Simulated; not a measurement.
# ZrSe₂ seen along its three axes

ZrSe₂ (space group P3̄m1, No. 164), with a = 3.798 Å and c = 6.890 Å. This is the relaxed structure, by PBE.

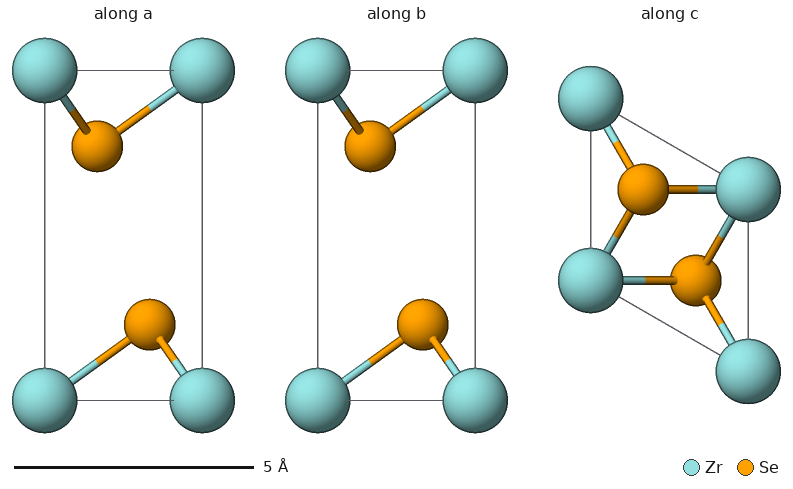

Down c the outline of the cell is a rhombus with angles of 60° and 120°, 3.80 Å on a side. The other two views show the cell's height c = 6.89 Å.

Atoms that lie behind one another merge in such a view: the 10 balls drawn show at 6 places down a, 6 places down b and 6 places down c.

Run time: 8.3 s on 8 threads of Arm Neoverse V2, shared host (cell relaxation, PBE, ZrSe2, 3 atoms, k-mesh 12×12×6, cutoff 420 eV).
